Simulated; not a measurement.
Single-point calculation of BaTiO$_{3}$

BaTiO$_{3}$ (Pm-3m, 5 atoms in the cell), computed with DFT HSE06, scalar-relativistic, plane waves, PAW, no spin polarisation (unnamed code).

The structure derives from an entry of the Crystallography Open Database. Figures and captions count atoms from 1; the log counts them from 0 in places.

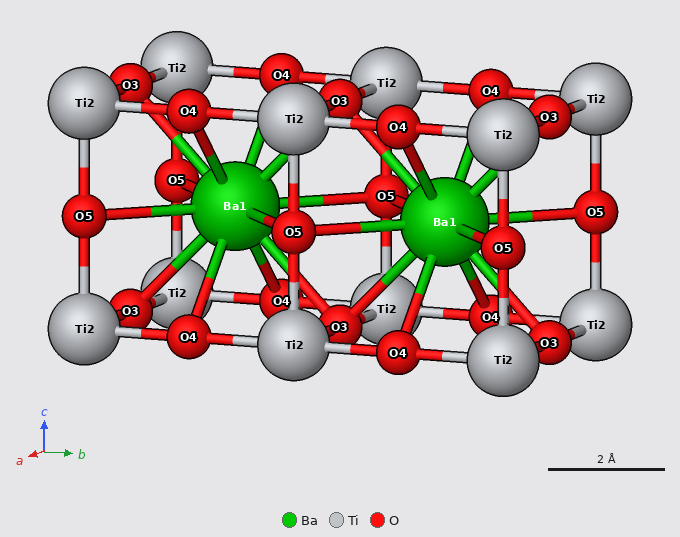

The input geometry (ball-and-stick view of the cell of the calculation, repeated 1 × 2 × 1, seen slightly off an axis; atoms are numbered from 1 in the order of the input).

**The input**
```yaml
crystal:
  lattice:
    - [3.9698680885, 0.0, 0.0]
    - [0.0, 3.9698680885, 0.0]
    - [0.0, 0.0, 3.9698680885]
  atoms:
    - { symbol: Ba, position: [0.5, 0.5, 0.5] }
    - { symbol: Ti, position: [0.0, 0.0, 0.0] }
    - { symbol: O, position: [0.5, 0.0, 0.0] }
    - { symbol: O, position: [0.0, 0.5, 0.0] }
    - { symbol: O, position: [0.0, 0.0, 0.5] }
basis:
  ecutwfc: 420
kpoints:
  mp_grid: { grid: [4, 4, 4] }
  band_path:
    path: [[0.0, 0.0, 0.0], [0.0, 0.5, 0.0], [0.5, 0.5, 0.0], [0.5, 0.5, 0.5]]
    npoints: 1
hamiltonian:
  xc: hse06
scf:
  occupations: { method: fixed }
  n_extra_bands: 5
output:
  eigenvalues: true
```

Command:
```bash
dft run input.yaml --threads 2 --pin off --max-ram 5120MiB --backend cpu --events-out ev --progress --plain --runs-dir out
```

**What the program printed**
```
scf.n_extra_bands = 5 over 20 filled bands (N_el = 40.0): the run solves 25 bands
Engine: dft, x86_64-unknown-linux-gnu
Pseudopotentials: kind: paw
Pseudopotential: Ba, paw, valence charge 10, recommended cutoff 420 eV (normal), Ba.paw
Pseudopotential: Ti, paw, valence charge 12, recommended cutoff 420 eV (normal), Ti.paw
Pseudopotential: O, paw, valence charge 6, recommended cutoff 420 eV (normal), O.paw
Functional definition: HSE06
  parameter a = 0.25
  parameter omega = 0.11/bohr
  exchange = pbe_x - a*pbe_x_sr(omega) + a*exact_x_sr(omega)
  correlation = pbe_c
davidson cushion auto → on  (no smearing: the cushion is to keep the highest requested band from converging to the state above it; pin scf.eigensolver.cushion to override)
Crystal: 5 atoms, lattice volume = 62.565 Å³
Basis set: ecut = 420 eV, 1237 PW (Γ)
Bands: 25, of which v1, the nominal top of the filled ones, is band 20 counted from 1 (19 counted from 0)
Symmetry: 48 space group operations
Space group: Pm-3m (ITA 221), of the structure as read, at distance tolerance 4.0e-5 Å
k-points: 10 of 64
Non-local potential: Ba, projectors of the file, l = 0: 3, l = 1: 2, l = 2: 2, l = 3: 2
Non-local potential: Ti, projectors of the file, l = 0: 3, l = 1: 2, l = 2: 3, l = 3: 1
Non-local potential: O, projectors of the file, l = 0: 2, l = 1: 2, l = 2: 1
PAW form: soft (Blöchl's): semilocal exchange-correlation on the pseudo side does not see the compensation charge
PAW frozen core: Ba, regenerated for the run's functional, and the local potential with it (the file was generated under x = pbe(κ = 0.804, μ = 0.2195149727645171), c = pbe(β = 0.06672455060314922))
PAW frozen core: Ti, regenerated for the run's functional, and the local potential with it (the file was generated under x = pbe(κ = 0.804, μ = 0.2195149727645171), c = pbe(β = 0.06672455060314922))
PAW frozen core: O, regenerated for the run's functional, and the local potential with it (the file was generated under x = pbe(κ = 0.804, μ = 0.2195149727645171), c = pbe(β = 0.06672455060314922))
PAW one-centre angular grid: Ba, 194 points (default); XC on 64 Gauss nodes
PAW one-centre angular grid: Ti, 590 points (default); XC on 64 Gauss nodes
PAW one-centre angular grid: O, 110 points (default); XC on 96 Gauss nodes
Initial density: superposition of atomic densities (neutral atoms: chi_scale 0, normalization atom), corrected by the library's trained network
Initial wavefunctions: pseudopotential atomic-orbital guess
Functional: x = pbe(κ = 0.804, μ = 0.2195149727645171), c = pbe(β = 0.06672455060314922), warm-up for x = pbe(κ = 0.804, μ = 0.2195149727645171) + 0.25 (exact − pbe) at short range (hse, ω = 0.20786987370883472 Å⁻¹), c = pbe(β = 0.06672455060314922); HSE06 as pw.x's `hse` composes it (authors' and Libxc's form: `xc: wpbeh`)
SCF iter   1: F=—  HF=-10159.501186 eV  |F-HF|=—  |Δ(HF+E_count)|=         —  Δρ=1.75e-3  dr2=1.19e-3  ethr=1.77e-3  ⟨swp⟩=7.5  Hψ=1225  notcnv=0
preconditioner: auto → none  [insulator: Δε(μ)=1.852 eV  Ē_g=11.992 eV  n_scr=18 (ndim 8)  ℏωp=26.6 eV  f_vac=0.000]
SCF iter   2: F=—  HF=-10159.506003 eV  |F-HF|=—  |Δ(HF+E_count)|=   4.82e-3  Δρ=1.78e-3  dr2=1.72e-3  ethr=2.99e-6  ⟨swp⟩=7.4  Hψ=1219  notcnv=0  defer=2
SCF iter   3: F=-10159.505660 eV  HF=-10159.505752 eV  |F-HF|=9.19e-5  |Δ(HF+E_count)|=   2.51e-4  Δρ=5.82e-4  dr2=1.99e-4  ethr=2.99e-6  ⟨swp⟩=3.1  Hψ=664  notcnv=0  defer=1
SCF 1 stopped early in 3 iterations: F = -10159.505660 eV  dr2 = 1.99e-4
  greatest PAW one-centre occupation: 0.999 electrons in one spin orbital (limit 2), on the Ti atom at site 1 (counted from 0), in its partial waves of l = 0
Initial density: handed on by an earlier stage of this run
Initial wavefunctions: those handed on with the density
Functional: x = pbe(κ = 0.804, μ = 0.2195149727645171) + 0.25 (exact − pbe) at short range (hse, ω = 0.20786987370883472 Å⁻¹), c = pbe(β = 0.06672455060314922); HSE06 as pw.x's `hse` composes it (authors' and Libxc's form: `xc: wpbeh`)
Exchange kernel: α = 0.2500, screened, ω = 0.2079 Å⁻¹, Wigner–Seitz truncation, v(0) = 1034.1110 eV·Å³, q-mesh 4×4×4, nearest image of the exchange supercell L = 15.88 Å, pair-density grid 20×20×20, without the augmentation charges, whose exchange is taken in its separable form by FFT convolution over the k-point mesh (sized by the pseudopotential files, 27×27×27 at the most), smooth part of the exact exchange by density-matrix convolution
Frozen-core exchange: fock
SCF iter   1: F=—  HF=-10163.625114 eV  |F-HF|=—  |Δ(HF+E_count)|=         —  Δρ=2.95e-2  dr2=8.27e-1  ethr=4.98e-6  ⟨swp⟩=8.4  Hψ=1372  notcnv=0
preconditioner: auto → none  [insulator: Δε(μ)=4.127 eV  Ē_g=14.903 eV  n_scr=18 (ndim 8)  ℏωp=26.6 eV  f_vac=0.000]
SCF iter   2: F=—  HF=-10163.571008 eV  |F-HF|=—  |Δ(HF+E_count)|=   5.41e-2  Δρ=3.39e-2  dr2=7.92e-1  ethr=4.98e-6  ⟨swp⟩=7.4  Hψ=1318  notcnv=0
SCF iter   3: F=—  HF=-10163.416941 eV  |F-HF|=—  |Δ(HF+E_count)|=   1.54e-1  Δρ=4.38e-3  dr2=1.61e-2  ethr=4.98e-6  ⟨swp⟩=6.7  Hψ=1156  notcnv=0
SCF iter   4: F=—  HF=-10163.440280 eV  |F-HF|=—  |Δ(HF+E_count)|=   2.33e-2  Δρ=2.39e-3  dr2=4.70e-3  ethr=4.98e-6  ⟨swp⟩=4.0  Hψ=873  notcnv=0
iter 5 solved again at ethr=3.48e-7 eV; its pass at ethr=4.98e-6 eV (dr2=1.39e-4 eV) is discarded
SCF iter   5: F=—  HF=-10163.439266 eV  |F-HF|=—  |Δ(HF+E_count)|=   1.01e-3  Δρ=8.16e-4  dr2=1.81e-4  ethr=3.48e-7  ⟨swp⟩=3.4  Hψ=1219  notcnv=0
SCF iter   6: F=—  HF=-10163.439683 eV  |F-HF|=—  |Δ(HF+E_count)|=   4.17e-4  Δρ=4.54e-4  dr2=9.30e-5  ethr=3.46e-7  ⟨swp⟩=3.9  Hψ=727  notcnv=0
SCF iter   7: F=-10163.439660 eV  HF=-10163.439660 eV  |F-HF|=6.15e-8  |Δ(HF+E_count)|=   2.34e-5  Δρ=5.92e-5  dr2=2.78e-6  ethr=2.27e-7  ⟨swp⟩=3.6  Hψ=621  notcnv=0
SCF 2 stopped early in 7 iterations: F = -10163.439660 eV  dr2 = 2.78e-6
hybrid outer 1: dexx = +2.936e-2 eV, tail = 9.18e-5 eV
Exchange kernel: α = 0.2500, screened, ω = 0.2079 Å⁻¹, Wigner–Seitz truncation, v(0) = 1034.1110 eV·Å³, q-mesh 4×4×4, nearest image of the exchange supercell L = 15.88 Å, pair-density grid 20×20×20, without the augmentation charges, whose exchange is taken in its separable form by FFT convolution over the k-point mesh (sized by the pseudopotential files, 27×27×27 at the most), smooth part of the exact exchange by density-matrix convolution
Frozen-core exchange: fock
SCF iter   1: F=—  HF=-10163.438660 eV  |F-HF|=—  |Δ(HF+E_count)|=         —  Δρ=4.56e-5  dr2=6.57e-7  ethr=1.15e-6  ⟨swp⟩=3.0  Hψ=584  notcnv=0
preconditioner: auto → none  [insulator: Δε(μ)=3.257 eV  Ē_g=14.102 eV  n_scr=18 (ndim 8)  ℏωp=26.6 eV  f_vac=0.000]
SCF iter   2: F=—  HF=-10163.438665 eV  |F-HF|=—  |Δ(HF+E_count)|=   5.12e-6  Δρ=3.25e-5  dr2=2.53e-7  ethr=1.04e-9  ⟨swp⟩=5.6  Hψ=1129  notcnv=0
SCF iter   3: F=-10163.438665 eV  HF=-10163.438665 eV  |F-HF|=1.20e-8  |Δ(HF+E_count)|=   4.72e-8  Δρ=1.38e-5  dr2=5.29e-8  ethr=5.76e-10  ⟨swp⟩=2.6  Hψ=561  notcnv=0
SCF 3 converged in 3 iterations: F = -10163.438665 eV  dr2 = 5.29e-8
```

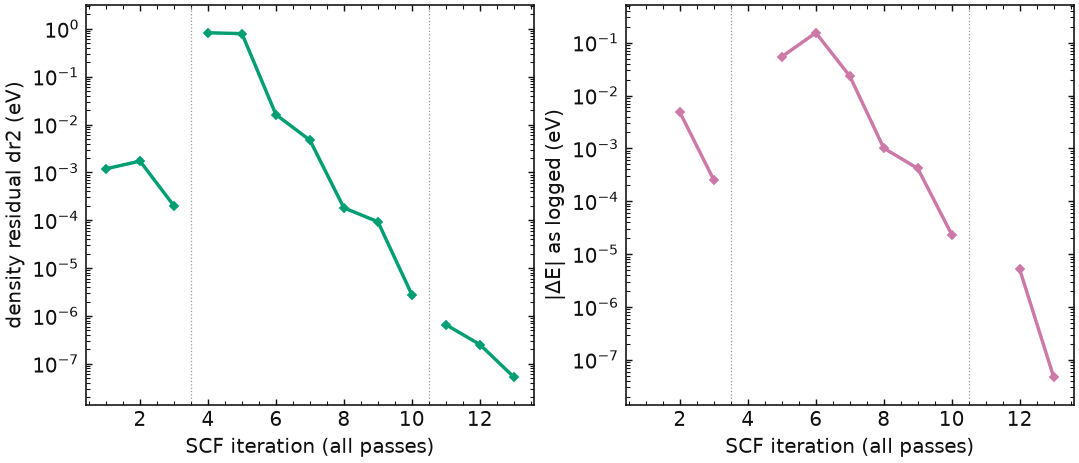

Convergence of the self-consistent field: density residual dr2 and size of the energy change against the SCF iteration. The run starts with a semilocal functional; after that each stretch between dotted lines is one SCF of the hybrid functional between two exact rebuilds of the exchange operator by the outer loop. Early passes are stopped at a loose threshold. The passes take 3, 7 and 3 iterations.

```
hybrid outer 2: dexx = +1.670e-6 eV, tail = 1.75e-7 eV, Δε = 2.54e-3 eV (about 1.23e-4 eV left of the loop's levels)
the search or the solves at the SCF's close seem to have found levels that the self-consistency loop had missed (the run counts 1). By its estimate they hold under 1e-12 electrons; where the run keeps them, the occupations were computed again with them
NSCF: frozen V_eff on 4 k-points
hybrid SCF converged: 2 outer / 10 inner (+3 warm-up), last move |dexx| = 1.67e-6 eV, tail = 1.75e-7 eV
Stability not checked: this state was not tested for a lower state beside it, because the functional holds exact exchange (a hybrid, or Hartree-Fock), whose exchange loop this test does not read (fock_operator; see scf.lower_state_search)
Free energy (F): -10163.438665 eV
Frozen-core exchange: fock
Harris-Foulkes:  -10163.438665 eV  (|F-HF|=1.20e-8)
Internal energy: -10163.438665 eV  (E = F + TS)
E sigma→0 (E₀):  -10163.438665 eV
Fermi energy:    9.629727 eV
--- Per-component energies (eV) ---
  E_band       = -209.203488
  E_kinetic    = 974.644434
  E_local      = -2051.262329  (includes V_loc(G=0)·N_el)
  E_nonlocal   = 196.387479
  E_hartree    = 801.517300
  E_xc         = -395.935786
  E_vxc        = -437.228666  (∫ρ·V_xc dr)
  E_exx        = -117.227514  (= α·E_x^exact, valence–valence)
  E_paw        = -6727.111518  (= ΣΔE_a)
  E_vpaw       = -260.332601  (= ΣTr[D̂ρ^β])
  E_aug_tail   = 0.007454  (compensation charges beyond the density's cutoff)
  E_ewald      = -2844.058039
  E_core_change = -0.400145  (= ΣΔE_core)
  E_smearing   = -0.000000  (= −TS)
  E_closure    = -0.000000  (closes the sum)
  Σ components = -10163.438665   (vs F -10163.438665, Δ=1.82e-12)
--- Band table (eV; the first three rows and the last of 10) ---
  k-point 0: bands = ["-51.2096", "-25.7903", "-25.7903", "-25.7903", "-16.2835", "-8.8864", "-8.2100", "-8.2100", "-0.4711", "-0.4711", "-0.4711", "7.1363", "7.1363", "7.1363", "8.3932", "8.3932", "8.3932", "9.5661", "9.5661", "9.5661", "12.8869", "12.8869", "12.8869", "15.1333", "15.1333"]
  k-point 1: bands = ["-51.2092", "-25.8197", "-25.7882", "-25.7882", "-16.2009", "-8.9843", "-8.1918", "-8.0750", "-0.3586", "-0.3586", "-0.2096", "6.1436", "6.9212", "6.9212", "7.9240", "7.9240", "7.9724", "8.3603", "9.1958", "9.1958", "12.9631", "13.9459", "13.9459", "15.1394", "16.5008"]
  k-point 2: bands = ["-51.2088", "-25.8491", "-25.7862", "-25.7862", "-16.1148", "-9.1766", "-8.1734", "-7.8154", "-0.2383", "-0.2383", "0.0539", "5.1744", "6.5803", "6.5803", "7.5475", "7.6061", "7.6944", "7.6944", "8.9015", "8.9015", "13.0428", "14.8745", "14.8745", "15.1436", "17.4354"]
  k-point 9: bands = ["-51.2070", "-25.8391", "-25.8391", "-25.8391", "-15.9286", "-7.9055", "-7.9055", "-7.9055", "-1.3393", "-1.3393", "-1.3393", "4.6222", "5.3405", "5.3405", "7.1835", "7.1835", "7.1835", "9.6297", "9.6297", "9.6297", "15.7120", "15.7120", "15.7120", "18.1785", "18.1785"]
```

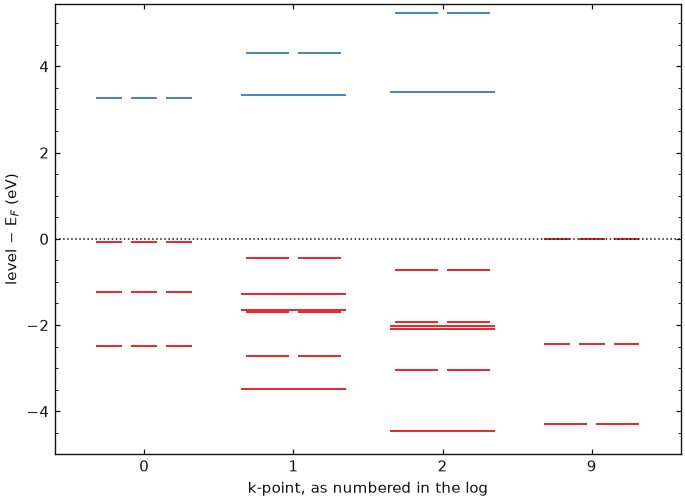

Kohn–Sham levels near the Fermi level (dotted) at the few k-points that the log prints; levels within 0.02 eV of each other stand side by side. Among these points the highest filled and lowest empty levels are 3.26 eV apart, which is the gap on the mesh.

**Results in brief**

| quantity | value |
| --- | --- |
| outcome | converged |
| space group (tolerance 0.01 Å) | Pm-3m (221) |
| electrons treated | 40 |
| free energy | −10163.4387 eV |
| Fermi energy | 9.630 eV |
| gap on the k-point mesh | 3.26 eV |
| gap on the band path | 3.26 eV |
| hardware | 2 threads of Intel Xeon (Granite Rapids), 64 GiB of memory available, shared host |
| wall time | 18 s (CPU time 34 s) |
| peak memory | 1.3 GiB |
